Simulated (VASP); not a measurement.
## MnNi3: magnetic orders

Aim: compare collinear orders of MnNi3. The start is a cell from a database of measured crystal structures.

Main program and level: VASP 6.6.1; PBEsol, DFT+U (Mn d 2 eV, Ni d 5 eV), spin-polarised, from parallel moments; plane waves and PAW (Ni, Mn), in the first sound run; inputs show where later runs differ.

**1. The starting structure**

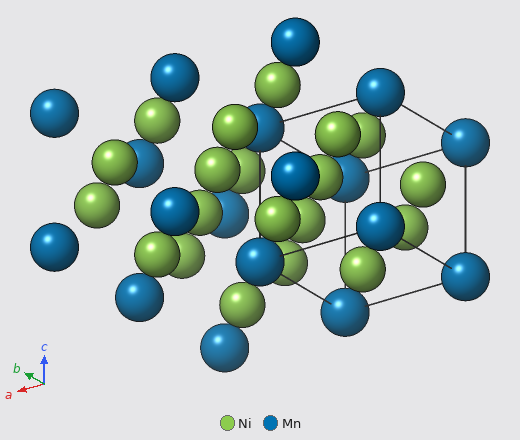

The starting structure, seen from a free direction (nickel green, manganese blue). 2×2×1 cells are drawn. Some periodic images of atoms are drawn too.

**2. Magnetic order, start order fm, signs ++++**

Each run starts from other signs of the moments at the same geometry and cutoff; gentle mixing helps it keep them. Any wave vector in a name is a fraction of the reciprocal vectors of the first cell as typed.

The input, INCAR:

```
SYSTEM = MnNi3
PREC = Accurate
ENCUT = 350
EDIFF = 1E-06
NELM = 150
ISMEAR = 0
SIGMA = 0.05
LREAL = .FALSE.
ALGO = Normal
GGA = PS
NBANDS = 32
ISPIN = 2
MAGMOM = 1 1 1 4
LDAU = .TRUE.
LDAUTYPE = 2
LDAUL = 2 2
LDAUU = 5 2
LDAUJ = 0 0
LDAUPRINT = 1
LASPH = .TRUE.
LMAXMIX = 4
LORBIT = 11
LWAVE = .FALSE.
LCHARG = .TRUE.
KPAR = 2
AMIX = 0.2
BMIX = 1E-04
AMIX_MAG = 0.8
BMIX_MAG = 1E-04
```

The input, POSCAR:

```
MnNi3
1.0
    3.5930000000      0.0000000000      0.0000000000
    0.0000000000      3.5930000000      0.0000000000
    0.0000000000      0.0000000000      3.5930000000
Ni Mn
3 1
Direct
    0.5000000000      0.5000000000      0.0000000000
    0.5000000000      0.0000000000      0.5000000000
    0.0000000000      0.5000000000      0.5000000000
    0.0000000000      0.0000000000      0.0000000000
```

The input, KPOINTS:

```
Automatic mesh
0
Gamma
6 6 6
0 0 0
```

PAW data sets: Ni and Mn (PBE family, release 64).

The run is started by

```bash
$ mpirun -np 2 vasp_std
```

Log:

```text
[banner, memory and clock lines left out]
running    2 mpi-ranks, on    1 nodes
 distrk:  each k-point on    1 cores,    2 groups
 distr:  one band on    1 cores,    1 groups

 POSCAR found type information on POSCAR NiMn
 POSCAR found :  2 types and       4 ions
|                                                                             |
|               ----> ADVICE to this user running VASP <----                  |
|                                                                             |
|     You enforced a specific xc type in the INCAR file but a different       |
|     [... a line on the potential file left out ...]
|     I HOPE YOU KNOW WHAT YOU ARE DOING!                                     |
|                                                                             |

 LDA part: xc-table for (Slater+PW92), standard interpolation
 POSCAR, INCAR and KPOINTS ok, starting setup
 FFT: planning ... GRIDC
 FFT: planning ... GRID_SOFT
 FFT: planning ... GRID
 WAVECAR not read
 entering main loop
       N       E                     dE             d eps       ncg     rms          rms(c)
DAV:   1     0.205427443627E+03    0.20543E+03   -0.12555E+04  2736   0.122E+03
DAV:   2    -0.580264470822E+01   -0.21123E+03   -0.19707E+03  2584   0.261E+02
DAV:   3    -0.203727296765E+02   -0.14570E+02   -0.14043E+02  2968   0.917E+01
DAV:   4    -0.205816466139E+02   -0.20892E+00   -0.20879E+00  2912   0.112E+01
DAV:   5    -0.205921117075E+02   -0.10465E-01   -0.10465E-01  3808   0.231E+00    0.194E+01
DAV:   6    -0.186114092828E+02    0.19807E+01   -0.12672E+01  3360   0.486E+01    0.178E+01
DAV:   7    -0.177243495087E+02    0.88706E+00   -0.39782E+00  3528   0.516E+01    0.855E+00
DAV:   8    -0.178761061348E+02   -0.15176E+00   -0.10020E+00  3832   0.121E+01    0.625E+00
DAV:   9    -0.179623962407E+02   -0.86290E-01   -0.20223E-01  4480   0.743E+00    0.439E+00
DAV:  10    -0.179933486044E+02   -0.30952E-01   -0.52503E-02  3552   0.357E+00    0.241E+00
DAV:  11    -0.180164297582E+02   -0.23081E-01   -0.40006E-02  3736   0.298E+00    0.508E-01
DAV:  12    -0.180222697606E+02   -0.58400E-02   -0.10817E-02  3352   0.151E+00    0.249E-01
DAV:  13    -0.180246656549E+02   -0.23959E-02   -0.12808E-03  3952   0.494E-01    0.163E-01
DAV:  14    -0.180263807345E+02   -0.17151E-02   -0.12058E-03  3488   0.430E-01    0.882E-02
DAV:  15    -0.180266444125E+02   -0.26368E-03   -0.43490E-04  3776   0.356E-01    0.268E-02
DAV:  16    -0.180266988801E+02   -0.54468E-04   -0.12296E-04  3496   0.113E-01    0.151E-02
DAV:  17    -0.180267073743E+02   -0.84942E-05   -0.28523E-05  3688   0.574E-02    0.931E-03
DAV:  18    -0.180267092098E+02   -0.18355E-05   -0.59581E-06  2592   0.284E-02    0.460E-03
DAV:  19    -0.180267097156E+02   -0.50573E-06   -0.39424E-07  1480   0.830E-03
   1 F= -.18026710E+02 E0= -.18025521E+02  d E =-.237825E-02  mag=     5.8242
```

Run time: 30 s. Hardware: 2 MPI ranks of AMD EPYC 7R43, shared host; peak memory 0.25 GiB.

The logs omit lines about the potential files and the build; timing stands in the text.

OUTCAR, selected parts (step 2):

```text
ion  position               nearest neighbor table
   1  0.500  0.500  0.000-   2 2.54   3 2.54   4 2.54   2 2.54   3 2.54   2 2.54   4 2.54   2 2.54
                             3 2.54   4 2.54   3 2.54   4 2.54
   2  0.500  0.000  0.500-   1 2.54   3 2.54   4 2.54   1 2.54   4 2.54   1 2.54   3 2.54   1 2.54
                             3 2.54   4 2.54   4 2.54   3 2.54
   3  0.000  0.500  0.500-   1 2.54   2 2.54   4 2.54   1 2.54   4 2.54   2 2.54   4 2.54   4 2.54
                             1 2.54   2 2.54   1 2.54   2 2.54
   4  0.000  0.000  0.000-   1 2.54   2 2.54   3 2.54   2 2.54   3 2.54   1 2.54   3 2.54   3 2.54
                             1 2.54   2 2.54   2 2.54   1 2.54

  LATTYP: Found a simple cubic cell.
 ALAT       =     3.5930000000

 Subroutine GETGRP returns: Found 48 space group operations
 (whereof 48 operations were pure point group operations)

The static configuration has the point symmetry O_h .

 Found     20 irreducible k-points:

   k-points           NKPTS =     20   k-points in BZ     NKDIM =     20   number of bands    NBANDS=     32

   dimension x,y,z NGX =    24 NGY =   24 NGZ =   24
   dimension x,y,z NGXF=    48 NGYF=   48 NGZF=   48

   ENCUT  =  350.0 eV  25.72 Ry    5.07 a.u.   5.48  5.48  5.48*2*pi/ulx,y,z

   NELECT =      37.0000    total number of electrons

 k-points in reciprocal lattice and weights: Automatic mesh
   0.00000000  0.00000000  0.00000000       0.005
   0.16666667  0.00000000  0.00000000       0.028
   0.33333333  0.00000000  0.00000000       0.028
   0.50000000  0.00000000  0.00000000       0.014
   0.16666667  0.16666667  0.00000000       0.056
   0.33333333  0.16666667  0.00000000       0.111
   0.50000000  0.16666667  0.00000000       0.056
   0.33333333  0.33333333  0.00000000       0.056
   0.50000000  0.33333333  0.00000000       0.056
[...]
0.50000000  0.50000000  0.33333333       0.028
   0.50000000  0.50000000  0.50000000       0.005

atom =   1  type =  1  l = 2

 onsite density matrix

spin component  1

  0.9200  0.0000  0.0000 -0.0000  0.0000
  0.0000  0.9329  0.0000  0.0000 -0.0000
  0.0000  0.0000  0.9367  0.0000 -0.0000
 -0.0000  0.0000  0.0000  0.9329 -0.0000
  0.0000 -0.0000 -0.0000 -0.0000  0.9381

spin component  2

  0.8966 -0.0000 -0.0000  0.0000 -0.0000
 -0.0000  0.6082 -0.0000 -0.0000 -0.0000
 -0.0000 -0.0000  0.9226 -0.0000  0.0000
  0.0000 -0.0000 -0.0000  0.6082 -0.0000
 -0.0000 -0.0000  0.0000 -0.0000  0.8457

 occupancies and eigenvectors

  o =  0.6082  v =  0.0000  0.0000  0.0000  0.0000  0.0000  0.0000  0.9952 -0.0000 -0.0980 -0.0000      0.0000  0.0000  0.0000  0.0000  0.0000  0.0000  0.0000  0.0000  0.0000  0.0000
  o =  0.6082  v =  0.0000  0.0000  0.0000  0.0000  0.0000  0.0000 -0.0980  0.0000 -0.9952  0.0000      0.0000  0.0000  0.0000  0.0000  0.0000  0.0000  0.0000  0.0000  0.0000  0.0000
  o =  0.8457  v =  0.0000  0.0000  0.0000  0.0000  0.0000  0.0000 -0.0000  0.0000 -0.0000 -1.0000      0.0000  0.0000  0.0000  0.0000  0.0000  0.0000  0.0000  0.0000  0.0000  0.0000
  o =  0.8966  v =  0.0000  0.0000  0.0000  0.0000  0.0000  1.0000  0.0000  0.0000  0.0000  0.0000      0.0000  0.0000  0.0000  0.0000  0.0000  0.0000  0.0000  0.0000  0.0000  0.0000
  o =  0.9200  v =  1.0000  0.0000  0.0000  0.0000  0.0000  0.0000  0.0000  0.0000  0.0000  0.0000      0.0000  0.0000  0.0000  0.0000  0.0000  0.0000  0.0000  0.0000  0.0000  0.0000
  o =  0.9226  v =  0.0000  0.0000  0.0000  0.0000  0.0000  0.0000  0.0000  1.0000 -0.0000  0.0000      0.0000  0.0000  0.0000  0.0000  0.0000  0.0000  0.0000  0.0000  0.0000  0.0000
  o =  0.9329  v =  0.0000 -0.1169  0.0000  0.9931 -0.0000  0.0000  0.0000  0.0000  0.0000  0.0000      0.0000  0.0000  0.0000  0.0000  0.0000  0.0000  0.0000  0.0000  0.0000  0.0000
  o =  0.9329  v =  0.0000  0.9931  0.0000  0.1169 -0.0000  0.0000  0.0000  0.0000  0.0000  0.0000      0.0000  0.0000  0.0000  0.0000  0.0000  0.0000  0.0000  0.0000  0.0000  0.0000
  o =  0.9367  v =  0.0000 -0.0000  1.0000 -0.0000 -0.0000  0.0000  0.0000  0.0000  0.0000  0.0000      0.0000  0.0000  0.0000  0.0000  0.0000  0.0000  0.0000  0.0000  0.0000  0.0000
  o =  0.9381  v =  0.0000  0.0000 -0.0000 -0.0000 -1.0000  0.0000  0.0000  0.0000  0.0000  0.0000      0.0000  0.0000  0.0000  0.0000  0.0000  0.0000  0.0000  0.0000  0.0000  0.0000

atom =   2  type =  1  l = 2

 onsite density matrix

spin component  1

  0.9329 -0.0000 -0.0000  0.0000 -0.0000
 -0.0000  0.9329  0.0000 -0.0000 -0.0000
 -0.0000  0.0000  0.9378 -0.0000 -0.0006
  0.0000 -0.0000 -0.0000  0.9200  0.0000
 -0.0000 -0.0000 -0.0006  0.0000  0.9371

spin component  2

  0.6082  0.0000 -0.0000 -0.0000 -0.0000
  0.0000  0.6082 -0.0000 -0.0000  0.0000
 -0.0000 -0.0000  0.8649 -0.0000  0.0333
 -0.0000 -0.0000 -0.0000  0.8966 -0.0000
 -0.0000  0.0000  0.0333 -0.0000  0.9034

 occupancies and eigenvectors

  o =  0.6082  v =  0.0000  0.0000  0.0000  0.0000  0.0000  1.0000  0.0000  0.0000  0.0000  0.0000      0.0000  0.0000  0.0000  0.0000  0.0000  0.0000  0.0000  0.0000  0.0000  0.0000
  o =  0.6082  v =  0.0000  0.0000  0.0000  0.0000  0.0000  0.0000 -1.0000 -0.0000  0.0000  0.0000      0.0000  0.0000  0.0000  0.0000  0.0000  0.0000  0.0000  0.0000  0.0000  0.0000
  o =  0.8457  v =  0.0000  0.0000  0.0000  0.0000  0.0000  0.0000 -0.0000 -0.8660 -0.0000  0.5000      0.0000  0.0000  0.0000  0.0000  0.0000  0.0000  0.0000  0.0000  0.0000  0.0000
  o =  0.8966  v =  0.0000  0.0000  0.0000  0.0000  0.0000  0.0000  0.0000  0.0000  1.0000  0.0000      0.0000  0.0000  0.0000  0.0000  0.0000  0.0000  0.0000  0.0000  0.0000  0.0000
  o =  0.9200  v =  0.0000  0.0000 -0.0000  1.0000 -0.0000  0.0000  0.0000  0.0000  0.0000  0.0000      0.0000  0.0000  0.0000  0.0000  0.0000  0.0000  0.0000  0.0000  0.0000  0.0000
  o =  0.9226  v =  0.0000  0.0000  0.0000  0.0000  0.0000  0.0000  0.0000  0.5000 -0.0000  0.8660      0.0000  0.0000  0.0000  0.0000  0.0000  0.0000  0.0000  0.0000  0.0000  0.0000
  o =  0.9329  v =  1.0000  0.0000  0.0000  0.0000  0.0000  0.0000  0.0000  0.0000  0.0000  0.0000      0.0000  0.0000  0.0000  0.0000  0.0000  0.0000  0.0000  0.0000  0.0000  0.0000
  o =  0.9329  v =  0.0000 -1.0000 -0.0000  0.0000  0.0000  0.0000  0.0000  0.0000  0.0000  0.0000      0.0000  0.0000  0.0000  0.0000  0.0000  0.0000  0.0000  0.0000  0.0000  0.0000
  o =  0.9367  v =  0.0000 -0.0000 -0.5000 -0.0000 -0.8660  0.0000  0.0000  0.0000  0.0000  0.0000      0.0000  0.0000  0.0000  0.0000  0.0000  0.0000  0.0000  0.0000  0.0000  0.0000
  o =  0.9381  v =  0.0000  0.0000 -0.8660 -0.0000  0.5000  0.0000  0.0000  0.0000  0.0000  0.0000      0.0000  0.0000  0.0000  0.0000  0.0000  0.0000  0.0000  0.0000  0.0000  0.0000

[...]
o =  0.9329  v =  0.0000  0.0000  0.0000 -1.0000 -0.0000  0.0000  0.0000  0.0000  0.0000  0.0000      0.0000  0.0000  0.0000  0.0000  0.0000  0.0000  0.0000  0.0000  0.0000  0.0000
  o =  0.9367  v =  0.0000  0.0000 -0.5000 -0.0000  0.8660  0.0000  0.0000  0.0000  0.0000  0.0000      0.0000  0.0000  0.0000  0.0000  0.0000  0.0000  0.0000  0.0000  0.0000  0.0000
  o =  0.9381  v =  0.0000 -0.0000  0.8660  0.0000  0.5000  0.0000  0.0000  0.0000  0.0000  0.0000      0.0000  0.0000  0.0000  0.0000  0.0000  0.0000  0.0000  0.0000  0.0000  0.0000

atom =   4  type =  2  l = 2

 onsite density matrix

spin component  1

  0.8709 -0.0000 -0.0000  0.0000 -0.0000
 -0.0000  0.8709 -0.0000  0.0000 -0.0000
 -0.0000 -0.0000  0.8861 -0.0000  0.0000
  0.0000  0.0000 -0.0000  0.8709 -0.0000
 -0.0000 -0.0000  0.0000 -0.0000  0.8861

spin component  2

  0.1298  0.0000 -0.0000 -0.0000  0.0000
  0.0000  0.1298 -0.0000 -0.0000 -0.0000
 -0.0000 -0.0000  0.0922 -0.0000  0.0000
 -0.0000 -0.0000 -0.0000  0.1298  0.0000
  0.0000 -0.0000  0.0000  0.0000  0.0922

 occupancies and eigenvectors

  o =  0.0922  v =  0.0000  0.0000  0.0000  0.0000  0.0000  0.0000  0.0000  0.0824  0.0000 -0.9966      0.0000  0.0000  0.0000  0.0000  0.0000  0.0000  0.0000  0.0000  0.0000  0.0000
  o =  0.0922  v =  0.0000  0.0000  0.0000  0.0000  0.0000  0.0000 -0.0000 -0.9966  0.0000 -0.0824      0.0000  0.0000  0.0000  0.0000  0.0000  0.0000  0.0000  0.0000  0.0000  0.0000
  o =  0.1298  v =  0.0000  0.0000  0.0000  0.0000  0.0000  1.0000  0.0000  0.0000  0.0000  0.0000      0.0000  0.0000  0.0000  0.0000  0.0000  0.0000  0.0000  0.0000  0.0000  0.0000
  o =  0.1298  v =  0.0000  0.0000  0.0000  0.0000  0.0000  0.0000 -0.4386  0.0000  0.8987  0.0000      0.0000  0.0000  0.0000  0.0000  0.0000  0.0000  0.0000  0.0000  0.0000  0.0000
  o =  0.1298  v =  0.0000  0.0000  0.0000  0.0000  0.0000  0.0000  0.8987 -0.0000  0.4386  0.0000      0.0000  0.0000  0.0000  0.0000  0.0000  0.0000  0.0000  0.0000  0.0000  0.0000
  o =  0.8709  v =  0.0000 -0.9965 -0.0000 -0.0840 -0.0000  0.0000  0.0000  0.0000  0.0000  0.0000      0.0000  0.0000  0.0000  0.0000  0.0000  0.0000  0.0000  0.0000  0.0000  0.0000
  o =  0.8709  v =  1.0000  0.0000  0.0000  0.0000  0.0000  0.0000  0.0000  0.0000  0.0000  0.0000      0.0000  0.0000  0.0000  0.0000  0.0000  0.0000  0.0000  0.0000  0.0000  0.0000
  o =  0.8709  v =  0.0000  0.0840  0.0000 -0.9965  0.0000  0.0000  0.0000  0.0000  0.0000  0.0000      0.0000  0.0000  0.0000  0.0000  0.0000  0.0000  0.0000  0.0000  0.0000  0.0000
  o =  0.8861  v =  0.0000 -0.0000  0.9994  0.0000 -0.0342  0.0000  0.0000  0.0000  0.0000  0.0000      0.0000  0.0000  0.0000  0.0000  0.0000  0.0000  0.0000  0.0000  0.0000  0.0000
  o =  0.8861  v =  0.0000  0.0000 -0.0342 -0.0000 -0.9994  0.0000  0.0000  0.0000  0.0000  0.0000      0.0000  0.0000  0.0000  0.0000  0.0000  0.0000  0.0000  0.0000  0.0000  0.0000

 average (electrostatic) potential at core
       1 -82.2412       2 -82.2412       3 -82.2412       4 -41.6521

 E-fermi :   7.3826

 spin component 1
 k-point     1 :       0.0000    0.0000    0.0000
  band No.  band energies     occupation
    ...
     17       6.1661      1.00000
     18       6.1661      1.00000
     19       6.6029      1.00000
     20       6.6029      1.00000
     21       6.6029      1.00000
     22      10.3142      0.00000
     23      10.3142      0.00000
     24      10.3142      0.00000
     25      16.1954      0.00000
     26      16.1954      0.00000
    ...

 k-point     2 :       0.1667    0.0000    0.0000
  band No.  band energies     occupation
    ...
     17       6.0197      1.00000
     18       6.0852      1.00000
     19       6.2277      1.00000
     20       6.2277      1.00000
     21       6.6028      1.00000
     22       8.6878      0.00000
     23      11.1248      0.00000
     24      11.1248      0.00000
     25      16.3025      0.00000
     26      16.3582      0.00000
    ...

 k-point     3 :       0.3333    0.0000    0.0000
  band No.  band energies     occupation
    ...
     18       5.6499      1.00000
     19       5.7887      1.00000
     20       5.9359      1.00000
     21       6.3059      1.00000
     22       6.6023      1.00000
     23      12.8954      0.00000
     24      12.8954      0.00000
     25      16.5663      0.00000
     26      16.6539      0.00000
     27      17.5573      0.00000
    ...

 k-point     4 :       0.5000    0.0000    0.0000
  band No.  band energies     occupation
    ...
     18       5.4356      1.00000
     19       5.6101      1.00000
     20       5.7889      1.00000
     21       5.8277      1.00000
     22       6.6019      1.00000
     23      14.9458      0.00000
     24      14.9458      0.00000
     25      15.2382      0.00000
     26      15.2382      0.00000
     27      16.7367      0.00000
    ...

 k-point     5 :       0.1667    0.1667    0.0000
  band No.  band energies     occupation
    ...
     17       5.7737      1.00000
     18       5.9562      1.00000
     19       6.0379      1.00000
     20       6.1635      1.00000
     21       6.4224      1.00000
     22       9.3473      0.00000
     23       9.5527      0.00000
     24      11.8082      0.00000
     25      16.3072      0.00000
     26      17.7278      0.00000
    ...

 k-point     6 :       0.3333    0.1667    0.0000
  band No.  band energies     occupation
    ...
     18       5.6468      1.00000
     19       5.7690      1.00000
     20       5.8412      1.00000
     21       6.3709      1.00000
     22       7.1780      1.00000
     23      10.9477      0.00000
     24      13.4297      0.00000
     25      14.7777      0.00000
     26      17.1045      0.00000
     27      17.9531      0.00000
    ...

  Total       -3.8988125     -3.8988125     -3.8988125     -0.0000000     -0.0000000      0.0000000
  in kB     -134.6701292   -134.6701292   -134.6701292     -0.0000000     -0.0000000      0.0000000
  external PRESSURE =    -134.6701292 kB  Pullay stress =       0.0000000 kB

  energy-cutoff  :      350.00
  volume of cell :       46.38
      direct lattice vectors                 reciprocal lattice vectors
     3.593000000  0.000000000  0.000000000     0.278318954  0.000000000  0.000000000
     0.000000000  3.593000000  0.000000000     0.000000000  0.278318954  0.000000000
     0.000000000  0.000000000  3.593000000     0.000000000  0.000000000  0.278318954

 POSITION                                       TOTAL-FORCE (eV/Angst)
 -----------------------------------------------------------------------------------
      1.79650      1.79650      0.00000         0.000000      0.000000      0.000000
      1.79650      0.00000      1.79650         0.000000      0.000000      0.000000
      0.00000      1.79650      1.79650         0.000000      0.000000      0.000000
      0.00000      0.00000      0.00000         0.000000      0.000000      0.000000
 -----------------------------------------------------------------------------------
    total drift:                                0.000000     -0.000000     -0.000000

  FREE ENERGIE OF THE ION-ELECTRON SYSTEM (eV)
  ---------------------------------------------------
  free  energy   TOTEN  =       -18.0267097156 eV

  energy  without entropy=      -18.0243314637  energy(sigma->0) =      -18.02552059

 total charge
# of ion       s       p       d       tot
------------------------------------------
    1        0.486   0.434   8.512   9.432
    2        0.486   0.434   8.512   9.432
    3        0.486   0.434   8.512   9.432
    4        0.357   0.328   4.937   5.622
--------------------------------------------------
tot          1.814   1.631  30.473  33.918

 magnetization (x)
# of ion       s       p       d       tot
------------------------------------------
    1       -0.035  -0.058   0.781   0.689
    2       -0.035  -0.058   0.781   0.689
    3       -0.035  -0.058   0.781   0.689
    4        0.019  -0.001   3.804   3.822
--------------------------------------------------
tot         -0.086  -0.174   6.148   5.887

[... 6 further parts left out ...]
```

The magnetic state follows from one typed start and may not be the lowest. The k-mesh is coarse for a metal. A U on the itinerant d states of such a compound is hard to justify; it moves the bands at the Fermi level and favours large moments. The PAW data sets were made with PBE, which is usual practice but a small mismatch for other functionals. The data set Mn keeps the semicore shell frozen, which is cheaper and a little less accurate.

This step gave:

| Item | Value |
| --- | --- |
| electronic cycles | 19 |
| electrons | 37 |
| free energy (TOTEN) | -18.03 eV |
| energy at zero smearing | -18.03 eV |
| Fermi energy | 7.383 eV |
| moment of the cell, from the last line of the log | 5.82 μB |
| metallic | yes |

Spin moment in the PAW sphere by atom:

```tsv
atom	spin moment in the PAW sphere (μB)
Ni1	0.69
Ni2	0.69
Ni3	0.69
Mn4	3.82
```

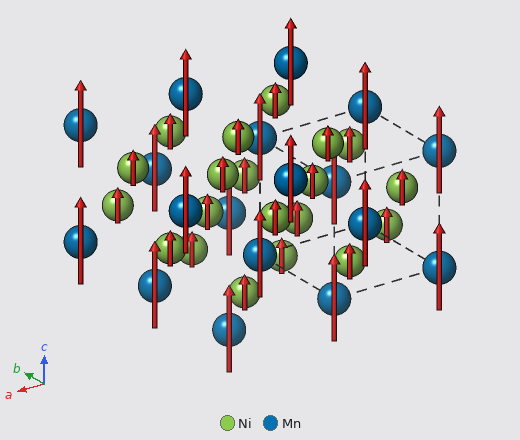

Spin moment in the PAW sphere as arrows, the longest 3.82 μB. Up and down stand for the sign. Arrows give size and sign along the axis of quantisation, drawn up and down the page. Each arrow also spans its atom, so small moments look longer than they are. 2×2×1 cells are drawn. Some periodic images of atoms are drawn too.

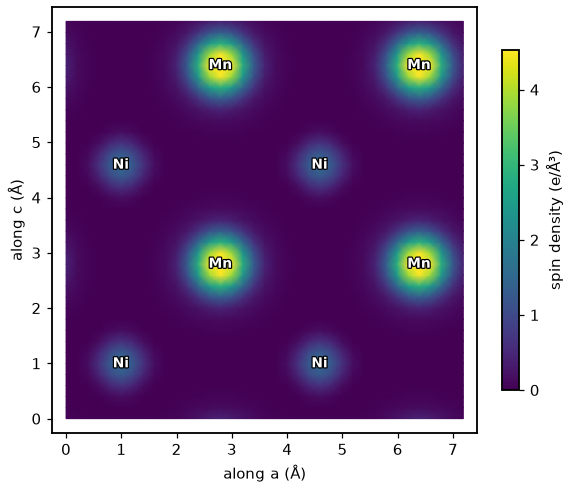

Spin density in the ac plane at fractional y = 0.000, with atoms of Ni and Mn within 0.2 Å of it. The map starts off the cell's origin, so that atoms lie inside it.

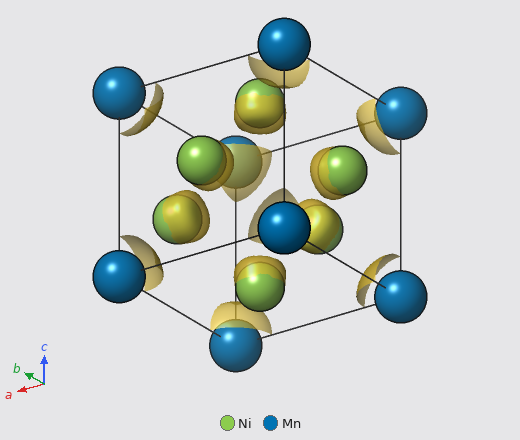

Surface of spin density = 0.46 e/Å³, which holds about 70 % of the integral of its size.

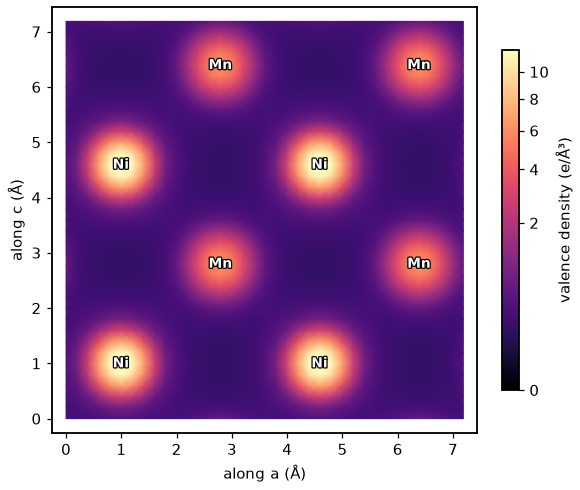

Valence density in the ac plane at fractional y = 0.000, with atoms of Ni and Mn within 0.2 Å of it. It is the smooth field of the valence electrons, not physical close to the nuclei. The map starts off the cell's origin, so that atoms lie inside it. The colour scale is stretched toward low values.

The largest moment at the end is 3.82 μB, and the moments of the cell sum to 5.82 μB.

(Continued in part 2 of 4.)

[Lines on the potential files, build, host, timing and source positions are cut from VASP's logs without a mark.]

[Logs are printed without paths, hosts, clocks, repeated set-up lines and the standing remarks that a program may print on its own settings, such as how far it seeks lower states.]

[Hosts, paths, dates, database ids (printed as entryN), source tags and the programs' standing remarks are cut or masked in the printed files.]

[Runs that stopped without an error message from VASP are left out.]

[In band tables of VASP the shares of atoms and orbitals are scaled to a sum of 1 inside the atoms' spheres.]
